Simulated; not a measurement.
## EuNi2As2: Hubbard U from linear response

Wanted: U for Eu and Ni in EuNi2As2 without fitting to experiment.

Method: functionals named at each step; plane waves, U on orthogonalised atomic orbitals unless named otherwise, collinear spin, no spin–orbit coupling.

## (1) The starting structure

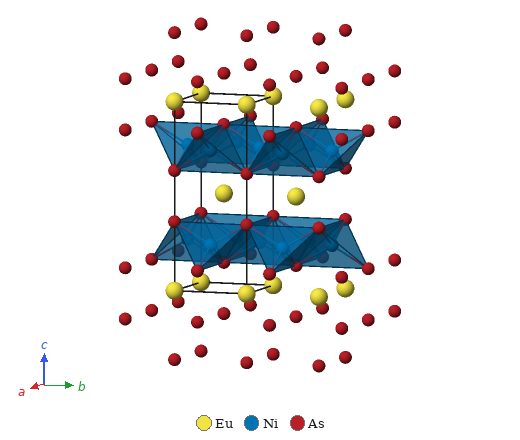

Start, viewed slightly off an axis; europium yellow, nickel blue, arsenic red. 1×2×1 cells are drawn. This picture shows the conventional cell, with its axes. Some periodic images of atoms are drawn too.

Coordinates:

```cif
data_structure
_symmetry_space_group_name_H-M 'P 1'
_symmetry_Int_Tables_number 1
_cell_length_a 5.8302
_cell_length_b 5.8302
_cell_length_c 5.8302
_cell_angle_alpha 138.959
_cell_angle_beta 138.959
_cell_angle_gamma 59.437
_cell_volume 84.59
loop_
_atom_site_label
_atom_site_type_symbol
_atom_site_fract_x
_atom_site_fract_y
_atom_site_fract_z
_atom_site_occupancy
Eu1 Eu 0.00000 0.00000 0.00000 1
Ni2 Ni 0.75000 0.25000 0.50000 1
Ni3 Ni 0.25000 0.75000 0.50000 1
As4 As 0.63540 0.63540 0.00000 1
As5 As 0.36460 0.36460 0.00000 1
```

The cell comes from a database of computed structures, and need not be the one that the compound takes in experiment.

## (2) The magnetic state

The response depends on the magnetic state, so a state is chosen first, with a typed U.

2 starts were run under PBE with U = 6.12 eV on Eu f, ortho-atomic projectors; the lowest per atom is taken, and its run is shown. The two lowest lie within 0.1 meV an atom, so the choice between them is open. Energies are taken at zero occupation width.

File input.yaml:

```yaml
crystal:
  lattice:
    - [-2.04371919, 2.04371919, 5.063389507]
    - [2.04371919, -2.04371919, 5.063389507]
    - [2.04371919, 2.04371919, -5.063389507]
  atoms:
    - { symbol: Eu, position: [0.0, 0.0, 0.0], spin: 7.0 }
    - { symbol: Ni, position: [0.75, 0.25, 0.5], spin: 1.0 }
    - { symbol: Ni, position: [0.25, 0.75, 0.5], spin: 1.0 }
    - { symbol: As, position: [0.63540339, 0.63540339, 0.0] }
    - { symbol: As, position: [0.36459661, 0.36459661, 0.0] }
magnetization:
  spin_polarized: true
kpoints:
  mp_grid: { grid: [10, 10, 10] }
hamiltonian:
  xc: pbe
  hubbard:
    sites: [{ species: Eu, l: f, u_eff: 6.12 }]
    projectors: ortho-atomic
scf:
  occupations: { method: fermi_dirac, width: 0.1 }
output:
  eigenvalues: true
```

Command:

```
$ dft run input.yaml --threads 4 --pin off --max-ram 8192MiB --backend cpu --events-out ev --progress --plain --runs-dir out
```

Numbers of over 12 decimals in the logs are rounded to 6 here.

The program printed:

```text
basis.fft_grid_basis auto: the FFT boxes are laid along the combinations [[1, 0, 1], [0, 1, 1], [0, 0, 1]] of the cell's own vectors, 4.087, 4.087 and 5.830 Å long. The dense box has 30×30×40 points. Along the cell's own vectors, as sized, it would have 40×40×40, 1.78 times as many. Of the 16 symmetry operations that the crystal satisfies within crystal.symmetry.tolerance (time reversal apart; of a slab, those that k [...]
Engine: dft, aarch64-unknown-linux-gnu
Pseudopotentials: kind: paw
Pseudopotential: Eu, paw, valence charge 17, recommended cutoff 420 eV (normal), Eu.paw
Pseudopotential: Ni, paw, valence charge 18, recommended cutoff 420 eV (normal), Ni.paw
Pseudopotential: As, paw, valence charge 15, recommended cutoff 420 eV (normal), As.paw
Functional definition: PBE
  parameter kappa = 0.804
  parameter beta = 0.066725
  exchange = pbe_x(kappa = kappa, mu = beta*pi^2/3)
  correlation = pbe_c(beta = beta)
Crystal: 5 atoms, lattice volume = 84.595 Å³
Basis set: ecut = 420 eV, 1677 PW (Γ), FFT grids on a1+a3, a2+a3, a3
Bands: 56, of which v1, the nominal top of the filled ones, is band 42 counted from 1 (41 counted from 0)
Symmetry: 16 space group operations
Space group: I4/mmm (ITA 139), of the structure as read, at distance tolerance 4.4e-5 Å
Magnetic group: BNS 139.531 (UNI 1191), of the structure as read, at distance tolerance 4.4e-5 Å
k-points: 102 of 1000
Non-local potential: Eu, projectors of the file, l = 0: 3, l = 1: 2, l = 2: 2, l = 3: 3
Non-local potential: Ni, projectors of the file, l = 0: 3, l = 1: 2, l = 2: 3, l = 3: 1
[...]
Magnetization: 7.0379 μB (45.0190 up, 37.9810 down)
Absolute magnetization: 7.1518 μB (∫|ρ↑−ρ↓|, with the PAW one-centre terms)
Spin contamination: 0.1290 ħ² per cell (⟨S²⟩ above its minimum at these occupations)
Per-site moments (μB) at R_I (Å): [(6.895087, 1.319598), (-0.00307423, 0.969466), (-0.00307423, 0.969466), (-0.015081, 0.969466), (-0.015081, 0.969466)]
Free energy (F): -30161.384068 eV
Harris-Foulkes:  -30161.384068 eV  (|F-HF|=1.88e-8)
Internal energy: -30161.293026 eV  (E = F + TS)
E sigma→0 (E₀):  -30161.338547 eV
Entropy (-TS):   -0.091042 eV (-18.208 meV/atom)
Fermi energy:    15.030307 eV
--- Per-component energies (eV) ---
  E_band       = -960.652024
  E_kinetic    = 1132.759250
  E_local      = -13357.287129  (includes V_loc(G=0)·N_el)
  E_nonlocal   = 419.549114
  E_hartree    = 6140.772835
  E_xc         = -508.001950
  E_vxc        = -584.076632  (∫ρ·V_xc dr)
  E_hubbard    = 0.275229  (on-site DFT+U / exact-exchange correction)
  E_vhub       = -20.668200  (the Hubbard potential's part of the band-sum identity)
  E_paw        = -13331.766118  (= ΣΔE_a)
  E_vpaw       = -832.491647  (= ΣTr[D̂ρ^β])
  E_aug_tail   = 0.000960  (compensation charges beyond the density's cutoff)
  E_ewald      = -10657.595217
  E_smearing   = -0.091042  (= −TS)
  E_closure    = -0.000000  (closes the sum)
  Σ components = -30161.384068   (vs F -30161.384068, Δ=0.00e0)
--- Band table (eV; the first three rows and the last of 204) ---
  k-point 0 ↑: bands = [... 38 lower, 13.4691, 13.6190, 13.6593, 13.6593, 13.7681, 14.1792, 15.0154, 16.2203, ... 10 higher]
  k-point 1 ↑: bands = [... 38 lower, 13.4955, 13.5867, 13.5950, 13.6075, 13.7402, 14.2945, 14.7459, 15.5430, ... 10 higher]
  k-point 2 ↑: bands = [... 38 lower, 13.4955, 13.5217, 13.5519, 13.6450, 13.7011, 14.3782, 14.4251, 14.9066, ... 10 higher]
  k-point 101 ↓: bands = [... 38 lower, 15.9286, 17.0955, 17.0955, 17.2745, 19.7317, 19.8832, 20.2187, 20.4519, ... 10 higher]
Occupation matrices written to <dir>
[key lines of the parts left out:]
SCF converged after 21 iterations (10 of them in the search for the orbital order of the open f shells)
```

Elapsed: 59 s, on 4 threads of Arm Neoverse V1, shared host; peak memory 1.1 GiB; 3.6 min of CPU time.

```csv
start,atoms,final state,energy (meV an atom)
parallel +++,5,ferromagnetic,0.0
"compensated q=(0,0,1/2) +−+−+−",10,antiferromagnetic,0.0
```

Spin moment in the sphere by atom:

```
atom  spin moment in the sphere (μB)
 Eu1                            6.90
 Ni2                            0.00
 Ni3                            0.00
 As4                           -0.02
 As5                           -0.02
```

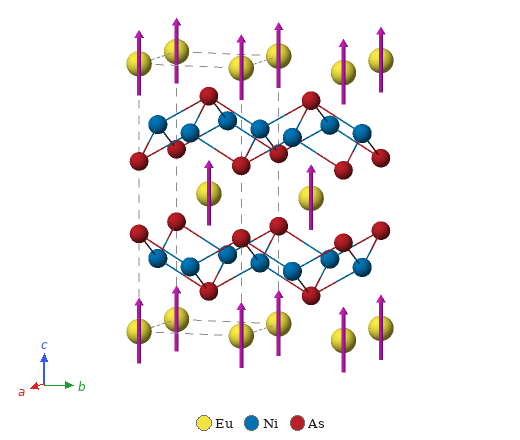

Spin moment in the sphere as arrows, the longest 6.90 μB. Up and down stand for the sign. Arrows give size and sign along the axis of quantisation, drawn up and down the page. 1×2×1 conventional cells are drawn. Some periodic images of atoms are drawn too.

Spin density of the compensated q=(0,0,1/2) +−+−+− start:

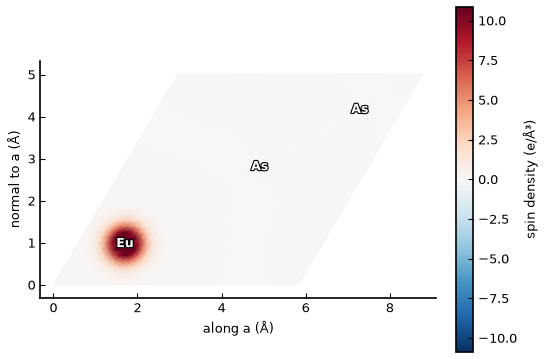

Spin density in the ab plane at fractional z = 0.000, with atoms of Eu and As within 0.2 Å of it. The map starts off the cell's origin, so that atoms lie inside it.

## (3) PBE

A run without U, to see what the plain functional makes of this start.

File input.yaml:

```yaml
crystal:
  lattice:
    - [-2.04371919, 2.04371919, 5.063389507]
    - [2.04371919, -2.04371919, 5.063389507]
    - [2.04371919, 2.04371919, -5.063389507]
  atoms:
    - { symbol: Eu, position: [0.0, 0.0, 0.0], spin: 7.6 }
    - { symbol: Ni, position: [0.75, 0.25, 0.5] }
    - { symbol: Ni, position: [0.25, 0.75, 0.5] }
    - { symbol: As, position: [0.63540339, 0.63540339, 0.0] }
    - { symbol: As, position: [0.36459661, 0.36459661, 0.0] }
magnetization:
  spin_polarized: true
kpoints:
  mp_grid: { grid: [11, 11, 11] }
hamiltonian:
  xc: pbe
scf:
  occupations: { method: fermi_dirac, width: 0.1 }
output:
  eigenvalues: true
```

The program printed:

```text
Warning: where an SCF of this run starts from atoms to list the orders of its open shells, Eu (site 0, from 0) starts with 6.32 μB on its 4f shell and 0.68 μB on its 5d shell, in the place of the 7.60 μB that the deck gives it: its open shells can hold no more by Hund's first rule. To start from spheres of the given moment, type scf.initial_density.shell_occupations: []
[...]
Crystal: 5 atoms, lattice volume = 84.595 Å³
Basis set: ecut = 420 eV, 1677 PW (Γ), FFT grids on a1+a3, a2+a3, a3
Bands: 55, of which v1, the nominal top of the filled ones, is band 42 counted from 1 (41 counted from 0)
Symmetry: 16 space group operations
[...]
k-points: 126 of 1331
[...]
Starting moments: Σ|m| = 7.6 μB on 1 of 5 sites
[...]
SCF iter  17: F=-30161.947143 eV  HF=-30161.947143 eV  |F-HF|=4.64e-8  |Δ(HF+E_count)|=   4.03e-9  Δρ=6.47e-6 (↑6.47e-6 ↓1.40e-6)  dr2=4.48e-8  dr2_m=7.72e-9  M=6.771 μB ∫|m|=6.904 μB  ethr=3.90e-12  ⟨swp⟩=8.1  Hψ=51128  notcnv=0
SCF 1 converged in 17 iterations: F = -30161.947143 eV  dr2 = 4.48e-8
[...]
SCF converged after 17 iterations
Magnetization: 6.7710 μB (44.8855 up, 38.1145 down)
Absolute magnetization: 6.9061 μB (∫|ρ↑−ρ↓|, with the PAW one-centre terms)
[...]
Per-site moments (μB) at R_I (Å): [(6.654850, 1.319598), (-0.00953495, 0.969466), (-0.00953495, 0.969466), (-0.014630, 0.969466), (-0.014630, 0.969466)]
Free energy (F): -30161.947143 eV
[...]
Internal energy: -30161.798328 eV  (E = F + TS)
E sigma→0 (E₀):  -30161.872736 eV
Entropy (-TS):   -0.148816 eV (-29.763 meV/atom)
Fermi energy:    15.180378 eV
[...]
--- Band table (eV; the first three rows and the last of 252) ---
  k-point 0 ↑: bands = [... 38 lower, 14.5803, 14.7234, 14.7651, 14.7681, 14.7951, 14.7951, 14.8562, 16.3451, ... 9 higher]
  k-point 1 ↑: bands = [... 38 lower, 14.5909, 14.7188, 14.7323, 14.7698, 14.7769, 14.7903, 14.8384, 15.7391, ... 9 higher]
  k-point 2 ↑: bands = [... 38 lower, 14.6269, 14.6869, 14.7455, 14.7772, 14.7827, 14.7907, 14.8047, 15.1595, ... 9 higher]
  k-point 125 ↓: bands = [... 38 lower, 16.0650, 16.9645, 17.1561, 17.5099, 18.5761, 18.7641, 18.8074, 19.2787, ... 9 higher]
```

Run time: 38 s. Hardware: 4 threads; peak memory 1 GiB; 2.5 min of CPU time.

Read from the output:

```
magnetization  : 6.771 μB
final state    : ferromagnetic
largest moment : 6.655 μB
```

## (4) PBE, one cell

The cheapest recipe shifts the site in the one cell.

input.yaml, as its differences from that of step 3:

```diff
@@ -14,5 +14,10 @@
 kpoints:
-  mp_grid: { grid: [11, 11, 11] }
+  mp_grid: { grid: [10, 10, 10] }
 hamiltonian:
   xc: pbe
+  hubbard:
+    sites:
+      - { species: Eu, l: f, u_eff: linear-response }
+      - { species: Ni, l: d, u_eff: linear-response }
+    projectors: ortho-atomic
 scf:
```

The program printed:

```text
[...]
davidson cushion auto → off  (block headroom 9 ≥ Hubbard manifold empty extent 6; pin scf.eigensolver.cushion to override)
LR-U cycle 1: input U_eff = [0.000, 0.000, 0.000] eV
Crystal: 5 atoms, lattice volume = 84.595 Å³
Basis set: ecut = 420 eV, 1677 PW (Γ), FFT grids on a1+a3, a2+a3, a3
Bands: 55, of which v1, the nominal top of the filled ones, is band 42 counted from 1 (41 counted from 0)
Symmetry: 16 space group operations
[...]
k-points: 102 of 1000
[...]
Starting moments: Σ|m| = 7.6 μB on 1 of 5 sites
[...]
SCF iter   9: F=—  HF=-30161.916689 eV  |F-HF|=—  |Δ(HF+E_count)|=   5.55e-2  Δρ=2.29e-3 (↑2.00e-3 ↓2.29e-3)  dr2=7.56e-3  dr2_m=1.52e-3  M=6.790 μB ∫|m|=6.917 μB  β_m=0.30  ethr=1.13e-5  ⟨swp⟩=3.3  Hψ=44387  notcnv=0  defer=4
[...]
eigensolver tolerance schedule: the retry pair's looser diagonalisation over-reported the residual by 0.24 of it (diagonalisation noise at 0.25 of the residual, at the tolerance the schedule requests for it); recorded, not acted on — ethr = c·dr2/N_el stays at c = 1.0e-1
spin-set hold released at iteration 9 (site moments contracting): the magnetisation degrees of freedom join the quasi-Newton model from the next iteration; the mixer history was flushed
SCF iter  10: F=—  HF=-30161.931959 eV  |F-HF|=—  |Δ(HF+E_count)|=   1.53e-2  Δρ=2.83e-3 (↑2.83e-3 ↓1.87e-3)  dr2=4.23e-3  dr2_m=3.27e-3  M=6.761 μB ∫|m|=6.890 μB  β_m=0.41  ethr=9.11e-6  ⟨swp⟩=3.0  Hψ=21381  notcnv=0
[...]
SCF iter  26: F=-30161.947515 eV  HF=-30161.947515 eV  |F-HF|=1.82e-11  |Δ(HF+E_count)|=  3.64e-12  Δρ=4.26e-8 (↑4.26e-8 ↓3.66e-8)  dr2=3.12e-12  dr2_m=1.25e-13  M=6.773 μB ∫|m|=6.903 μB  ethr=1.99e-12 (applied; sched 1.00e-12)  ⟨swp⟩=2.0  Hψ=19901  notcnv=0
SCF 1 converged in 26 iterations: F = -30161.947515 eV  dr2 = 3.12e-12
[...]
SCF 2 converged in 13 iterations: F = -30161.863588 eV  dr2 = 1.70e-12
Symmetry: 8 space group operations
k-points: 102 of 1000 (time reversal used)
[...]
SCF 3 converged in 15 iterations: F = -30161.835481 eV  dr2 = 4.70e-12
LR-U cycle 1: largest |computed − input| of the U and V asked for = 9.1664 eV
LR-U result after 1 cycle(s), on one cell, whose images are shifted too, at d_alpha = 0.0125 eV:
  orbit [0]: n₀ = 6.7149, χ₀ = -0.9300 eV⁻¹, χ = -0.1262 eV⁻¹, U = 6.779 eV (written back: yes)
  orbit [1, 2]: n₀ = 8.9632, χ₀ = -0.4981 eV⁻¹, χ = -0.0889 eV⁻¹, U = 9.166 eV (written back: yes)
Signs of the perturbation — each orbit's converged response is one sign's alone; on orbit [0], the minus sign is not solved: the plus sign's trace and free energy read its response alike; on orbit [1, 2], the minus sign is not solved: the plus sign's trace and free energy read its response alike
[...]
SCF 4 converged in 18 iterations: F = -30153.912898 eV  dr2 = 3.73e-9
[...]
SCF converged after 18 iterations
Magnetization: 7.0075 μB (45.0038 up, 37.9962 down)
Absolute magnetization: 7.1299 μB (∫|ρ↑−ρ↓|, with the PAW one-centre terms)
[...]
Per-site moments (μB) at R_I (Å): [(6.891465, 1.319598), (-0.00754193, 0.969466), (-0.00754193, 0.969466), (-0.014367, 0.969466), (-0.014367, 0.969466)]
Free energy (F): -30153.912898 eV
[...]
Internal energy: -30153.854760 eV  (E = F + TS)
E sigma→0 (E₀):  -30153.883829 eV
Entropy (-TS):   -0.058138 eV (-11.628 meV/atom)
Fermi energy:    14.401729 eV
[...]
--- Band table (eV; the first three rows and the last of 204) ---
  k-point 0 ↑: bands = [... 38 lower, 12.7238, 12.7815, 12.7848, 12.7883, 12.7883, 12.7911, 14.8355, 15.7298, ... 9 higher]
  k-point 1 ↑: bands = [... 38 lower, 12.7458, 12.7802, 12.7895, 12.7923, 12.9125, 12.9218, 14.3624, 14.9402, ... 9 higher]
  k-point 2 ↑: bands = [... 38 lower, 12.7559, 12.7591, 12.7967, 12.8607, 12.9847, 12.9898, 13.8322, 14.1186, ... 9 higher]
  k-point 101 ↓: bands = [... 38 lower, 15.6692, 16.7345, 16.7345, 17.1964, 19.4060, 19.6058, 20.3652, 20.3652, ... 9 higher]
Occupation matrices written to <dir>
```

Run time: 2.4 min. Hardware: 4 threads; peak memory 1.6 GiB.

Site by site:

| site | electrons | χ₀ (1/eV) | χ (1/eV) | U (eV) |
| --- | --- | --- | --- | --- |
| Eu1 | 6.715 | -0.9300 | -0.1262 | 6.78 |
| Ni2 and 1 alike | 8.963 | -0.4981 | -0.08890 | 9.17 |

For Eu1 the on-site elements alone give 1/χ₀ − 1/χ = 6.85 eV, the inverses of the full matrices 6.49 eV, and the program reports 6.78 eV, after an interpolation towards a dense mesh that it makes on unshifted meshes and on single cells of several shells. The state, moments and gap printed next belong to the closing SCF at this U.

Numbers from this step:

| Quantity | Value |
| --- | --- |
| magnetization | 7.008 μB |
| final state | ferromagnetic |
| largest moment | 6.891 μB |

U on Eu is 6.78 eV. All images of the site are shifted together here, so the value is not converged.

[end of part 1 of 2]

[Logs and program files are shortened in this print: banners, set-up blocks, solver, clock and traceback lines can be left out without a mark of their own.]

[Logs are printed without paths, hosts, clocks, repeated set-up lines and the standing remarks that a program may print on its own settings, such as how far it seeks lower states.]

[Hosts, paths, dates, database ids (printed as entryN), source tags and the programs' standing remarks are cut or masked in the printed files.]

[Where a cell is said to come from a database of computed structures, the database is the Materials Project.]
